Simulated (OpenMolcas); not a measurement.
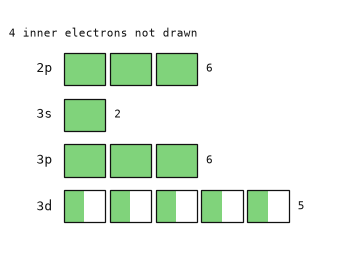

The outer shells of the leading configuration of the lowest level: a box for each of the 2l + 1 orbitals, shaded by the share of the shell that is filled, with the electron count at the right.

Co⁴⁺: multiconfigurational calculation (part 1 of 2)

System: Co⁴⁺, among 6 point charges of −2 e at 2 Å, octahedron (Oh), whose field is part of the energies.
Method: state-averaged CASSCF, active space 5 electrons in the shell 3d, basis ANO-RCC-VTZP, DKH2 scalar Hamiltonian, spin-orbit coupling by RASSI with atomic mean-field integrals (OpenMolcas).

## Input
```
&GATEWAY
Coord
1

Co 0.0 0.0 0.0
Basis=ANO-RCC-VTZP
Group=XYZ
NoMove
AngMom=0.0 0.0 0.0
AMFI
XField
3 Angstrom 0
2.000000 0.000000 0.000000 -2.000000
0.000000 2.000000 0.000000 -2.000000
0.000000 0.000000 2.000000 -2.000000
&SEWARD
&RASSCF
FileOrb=start.orb
Symmetry=1
Spin=6
nActEl=5 0 0
Inactive=3 6
Ras2=5 0
CIRoot=1 1 1
SDav=1
CIMx=300
Iter=120 100
PrWF=0.3
OrbListing=Nothing
MaxOrb=0
>>> COPY $Project.JobIph JOB001
&RASSCF
FileOrb=start.orb
Symmetry=1
Spin=4
nActEl=5 0 0
Inactive=3 6
Ras2=5 0
CIRoot=24 24 1
SDav=24
CIMx=300
Iter=120 100
PrWF=0.3
OrbListing=Nothing
MaxOrb=0
>>> COPY $Project.JobIph JOB002
&RASSCF
FileOrb=start.orb
Symmetry=1
Spin=2
nActEl=5 0 0
Inactive=3 6
Ras2=5 0
CIRoot=75 75 1
SDav=75
CIMx=300
Iter=120 100
PrWF=0.3
OrbListing=Nothing
MaxOrb=0
>>> COPY $Project.JobIph JOB003
&RASSI
NrOfJobIphs=3 1 24 75
1
1 2 3 4 5 6 7 8 9 10 11 12 13 14 15 16 17 18 19 20 21 22 23 24
1 2 3 4 5 6 7 8 9 10 11 12 13 14 15 16 17 18 19 20 21 22 23 24 25 26 27
28 29 30 31 32 33 34 35 36 37 38 39 40 41 42 43 44 45 46 47 48 49 50 51
52 53 54 55 56 57 58 59 60 61 62 63 64 65 66 67 68 69 70 71 72 73 74 75
IphNames
JOB001
JOB002
JOB003
EJob
SpinOrbit
DIPRint=1.0
SOCoupling=1000.0
Subsets=2
Property=9
'ANGMOM' 1 'ANGMOM' 2 'ANGMOM' 3 'MLTPL  1' 1 'MLTPL  1' 2 'MLTPL  1' 3
'AMFI' 1 'AMFI' 2 'AMFI' 3
SOProperty=3
'ANGMOM' 1 'ANGMOM' 2 'ANGMOM' 3
```

The file start.orb holds starting orbitals from an earlier step. A driver script formed the levels outside the program, from RASSI's spin-orbit matrix and the active-space energies, averaged over the components of each term or state.

Launched with:
```bash
OMP_NUM_THREADS=1 MOLCAS_MEM=1689 MOLCAS_PROJECT=a pymolcas a.inp > a.log  # once for each step of the input, in one work folder
```

## Log (extracts)
```
--- SEWARD ---
Basis set label: CO.ANO-RCC...6S5P3D2F1G.

      Electronic valence basis set:
      ------------------
      Associated Effective Charge  27.000000 au
      Associated Actual Charge     27.000000 au
      Nuclear Model: Point charge

      Shell  nPrim  nBasis  Cartesian Spherical Contaminant
         s      21       6        X
         p      15       5        X
         d      10       3                 X
         f       6       2                 X
         g       4       1                 X
                  Relativistic Douglas-Kroll-Hess integrals:
                    - DKH order of Hamiltonian: 2
                    - DKH order of Properties : 0
                  Atomic mean-field integrals
--- RASSCF ---
Wave function specifications:
      -----------------------------

      Number of closed shell electrons          18
      Number of electrons in active shells       5
      Max number of holes in RAS1 space          0
      Max nr of electrons in RAS3 space          0
      Number of inactive orbitals                9
      Number of active orbitals                  5
      Number of secondary orbitals              45
      Spin quantum number                      2.5
      State symmetry                             1
Orbital specifications:
      -----------------------

      Symmetry species                           1   2
                                                ag  au
      Frozen orbitals                            0   0
      Inactive orbitals                          3   6
      Active orbitals                            5   0
      RAS1 orbitals                              0   0
      RAS2 orbitals                              5   0
      RAS3 orbitals                              0   0
      Secondary orbitals                        22  23
      Deleted orbitals                           0   0
      Number of basis functions                 30  29
      Number of CSFs                             1
      Number of root(s) required                 1
      Iter CI   SX   CI       RASSCF       Energy    max ROT     max BLB   max BLB  Level Ln srch  Step   QN
          iter iter root      energy       change     param      element    value   shift minimum  type update
 Nr of preliminary CI iterations:   1
      Total energies have been shifted. Add                -1000.00 au
        1   1    9    1  -399.97133108    0.00E+00  -2.21E-01*   5  11 2 -7.19E-01*  0.00   0.00    SX    NO
        2   1    9    1  -400.70258231   -7.31E-01*  2.44E-02    4  10 2  3.41E-01*  0.27   0.00    SX    NO
        3   1    8    1  -400.73780551   -3.52E-02*  2.00E-02    6  12 2 -5.38E-02*  0.13   0.00    SX    NO
        4   1    8    1  -400.74136663   -3.56E-03*  7.89E-03    4  10 2  3.87E-02*  0.19   0.00    SX    NO
        5   1    8    1  -400.74209142   -7.25E-04*  2.58E-03    6  12 2 -1.52E-02*  0.17   0.70    QN   YES
        6   1    6    1  -400.74226520   -1.74E-04* -4.49E-05    3  12 2  1.13E-04*  0.17   1.01    QN   YES
        7   1    5    1  -400.74226523   -3.14E-08*  8.62E-06    5  11 2  2.76E-05   0.17   1.07    QN   YES
        8   1    4    1  -400.74226523   -7.99E-10   2.08E-06    4  12 1 -2.59E-06   0.17   0.89    QN   YES
      Convergence after  8 iterations
        9   1    4    1  -400.74226523   -2.55E-11   2.08E-06    6  12 2 -2.47E-07   0.17   0.89    QN   YES
      Natural orbitals and occupation numbers for root  1
      sym 1:   1.000000   1.000000   1.000000   1.000000   1.000000
::    RASSCF root number  1 Total energy:  -1400.74226523
--- RASSCF ---
Wave function specifications:
      -----------------------------

      Number of closed shell electrons          18
      Number of electrons in active shells       5
      Max number of holes in RAS1 space          0
      Max nr of electrons in RAS3 space          0
      Number of inactive orbitals                9
      Number of active orbitals                  5
      Number of secondary orbitals              45
      Spin quantum number                      1.5
      State symmetry                             1
Orbital specifications:
      -----------------------

      Symmetry species                           1   2
                                                ag  au
      Frozen orbitals                            0   0
      Inactive orbitals                          3   6
      Active orbitals                            5   0
      RAS1 orbitals                              0   0
      RAS2 orbitals                              5   0
      RAS3 orbitals                              0   0
      Secondary orbitals                        22  23
      Deleted orbitals                           0   0
      Number of basis functions                 30  29
      Number of CSFs                            24
      Number of root(s) required                24
      Iter CI   SX   CI       RASSCF       Energy    max ROT     max BLB   max BLB  Level Ln srch  Step   QN
          iter iter root      energy       change     param      element    value   shift minimum  type update
 Nr of preliminary CI iterations:   1
      Total energies have been shifted. Add                -1000.00 au
        1   1    6    0  -400.49567409    0.00E+00   1.24E-02    6  14 1 -2.59E-02*  0.17   0.00    SX    NO
        2   1    8    0  -400.49700510   -1.33E-03*  3.15E-03    6  10 2 -2.06E-02*  0.14   0.00    SX    NO
        3   1    7    0  -400.49715088   -1.46E-04* -1.84E-03    6  10 2  6.28E-03*  0.16   0.00    SX    NO
        4   1    7    0  -400.49717935   -2.85E-05* -7.87E-04    6  10 2 -3.39E-03*  0.15   0.00    SX    NO
        5   1    7    0  -400.49718528   -5.94E-06*  2.55E-04    6  10 2  1.49E-03*  0.15   0.68    QN   YES
        6   1    4    0  -400.49718690   -1.61E-06*  1.72E-06    6  10 2 -5.98E-06   0.15   1.00    QN   YES
        7   1    3    0  -400.49718690   -6.41E-11   2.12E-07    6  10 2 -1.43E-06   0.15   1.17    QN   YES
      Convergence after  7 iterations
        8   1    3    0  -400.49718690    0.00E+00   2.12E-07    6  10 2 -6.46E-08   0.15   1.17    QN   YES
      Natural orbitals and occupation numbers for root  1
      sym 1:   1.088400   1.392729   0.598895   1.012071   0.907905
      Natural orbitals and occupation numbers for root  2
      sym 1:   1.134919   1.008775   0.866741   1.350050   0.639514
      Natural orbitals and occupation numbers for root  3
      sym 1:   1.290477   1.001273   0.800385   1.202238   0.705626
::    RASSCF root number  1 Total energy:  -1400.55098105
::    RASSCF root number  2 Total energy:  -1400.55098105
::    RASSCF root number  3 Total energy:  -1400.55098105
::    RASSCF root number  4 Total energy:  -1400.54940359
::    RASSCF root number  5 Total energy:  -1400.54940359
::    RASSCF root number  6 Total energy:  -1400.54940359
::    RASSCF root number  7 Total energy:  -1400.54868247
::    RASSCF root number  8 Total energy:  -1400.54868247
::    RASSCF root number  9 Total energy:  -1400.54826100
::    RASSCF root number 10 Total energy:  -1400.51628072
::    RASSCF root number 11 Total energy:  -1400.51628072
::    RASSCF root number 12 Total energy:  -1400.51628072
::    RASSCF root number 13 Total energy:  -1400.50287958
::    RASSCF root number 14 Total energy:  -1400.50287958
::    RASSCF root number 15 Total energy:  -1400.50287958
::    RASSCF root number 16 Total energy:  -1400.50140604
::    RASSCF root number 17 Total energy:  -1400.50140604
::    RASSCF root number 18 Total energy:  -1400.41920031
::    RASSCF root number 19 Total energy:  -1400.41920031
::    RASSCF root number 20 Total energy:  -1400.41920031
::    RASSCF root number 21 Total energy:  -1400.41709273
::    RASSCF root number 22 Total energy:  -1400.41709273
::    RASSCF root number 23 Total energy:  -1400.41709273
::    RASSCF root number 24 Total energy:  -1400.41653357
--- RASSCF ---
Wave function specifications:
      -----------------------------

      Number of closed shell electrons          18
      Number of electrons in active shells       5
      Max number of holes in RAS1 space          0
      Max nr of electrons in RAS3 space          0
      Number of inactive orbitals                9
      Number of active orbitals                  5
      Number of secondary orbitals              45
      Spin quantum number                      0.5
      State symmetry                             1
Orbital specifications:
      -----------------------

      Symmetry species                           1   2
                                                ag  au
      Frozen orbitals                            0   0
      Inactive orbitals                          3   6
      Active orbitals                            5   0
      RAS1 orbitals                              0   0
      RAS2 orbitals                              5   0
      RAS3 orbitals                              0   0
      Secondary orbitals                        22  23
      Deleted orbitals                           0   0
      Number of basis functions                 30  29
      Number of CSFs                            75
      Number of root(s) required                75
      Iter CI   SX   CI       RASSCF       Energy    max ROT     max BLB   max BLB  Level Ln srch  Step   QN
          iter iter root      energy       change     param      element    value   shift minimum  type update
 Nr of preliminary CI iterations:   1
      Total energies have been shifted. Add                -1000.00 au
        1   1    6    0  -400.35104997    0.00E+00   7.53E-03    8  16 1 -1.56E-02*  0.15   0.00    SX    NO
        2   1    7    0  -400.35152844   -4.78E-04* -1.99E-03    4  11 2 -1.26E-02*  0.13   0.00    SX    NO
        3   1    7    0  -400.35158353   -5.51E-05* -1.16E-03    4  11 2  3.99E-03*  0.14   0.00    SX    NO
        4   1    7    0  -400.35159471   -1.12E-05*  5.09E-04    4  11 2 -2.17E-03*  0.14   0.00    SX    NO
        5   1    7    0  -400.35159714   -2.43E-06*  1.67E-04    4  11 2  9.75E-04*  0.14   0.68    QN   YES
        6   1    4    0  -400.35159783   -6.91E-07* -8.93E-07    4  11 2 -3.85E-06   0.14   1.00    QN   YES
        7   1    3    0  -400.35159783   -2.11E-11  -1.18E-07    4  11 2 -8.14E-07   0.14   1.15    QN   YES
      Convergence after  7 iterations
        8   1    3    0  -400.35159783   -2.05E-12  -1.18E-07    4  11 2 -3.32E-08   0.14   1.15    QN   YES
      Natural orbitals and occupation numbers for root  1
      sym 1:   1.303391   1.294579   0.700370   1.009776   0.691884
      Natural orbitals and occupation numbers for root  2
      sym 1:   1.009013   1.295315   0.699367   1.303789   0.692516
      Natural orbitals and occupation numbers for root  3
      sym 1:   1.287359   1.303234   0.693213   1.015113   0.701080
::    RASSCF root number  1 Total energy:  -1400.46919844
::    RASSCF root number  2 Total energy:  -1400.46919844
::    RASSCF root number  3 Total energy:  -1400.46919844
::    RASSCF root number  4 Total energy:  -1400.46845523
::    RASSCF root number  5 Total energy:  -1400.46776226
::    RASSCF root number  6 Total energy:  -1400.46776226
::    RASSCF root number  7 Total energy:  -1400.46776226
::    RASSCF root number  8 Total energy:  -1400.46764211
::    RASSCF root number  9 Total energy:  -1400.46764211
::    RASSCF root number 10 Total energy:  -1400.46764211
::    RASSCF root number 11 Total energy:  -1400.46726317
::    RASSCF root number 12 Total energy:  -1400.46726317
::    RASSCF root number 13 Total energy:  -1400.46629631
::    RASSCF root number 14 Total energy:  -1400.43582658
::    RASSCF root number 15 Total energy:  -1400.43582658
::    RASSCF root number 16 Total energy:  -1400.43582658
::    RASSCF root number 17 Total energy:  -1400.43066275
::    RASSCF root number 18 Total energy:  -1400.43066275
::    RASSCF root number 19 Total energy:  -1400.42369684
::    RASSCF root number 20 Total energy:  -1400.42369684
::    RASSCF root number 21 Total energy:  -1400.42369684
::    RASSCF root number 22 Total energy:  -1400.42257508
::    RASSCF root number 23 Total energy:  -1400.41929608
::    RASSCF root number 24 Total energy:  -1400.41929608
::    RASSCF root number 25 Total energy:  -1400.41929608
::    RASSCF root number 26 Total energy:  -1400.40474402
::    RASSCF root number 27 Total energy:  -1400.40474402
::    RASSCF root number 28 Total energy:  -1400.40474402
::    RASSCF root number 29 Total energy:  -1400.40366445
::    RASSCF root number 30 Total energy:  -1400.40366445
```

(Continued in part 2.) Outcome of the run: converged.

The OpenMolcas run behind this took 28 s on one thread of Arm Neoverse V1. The host was shared, so the time is rough.
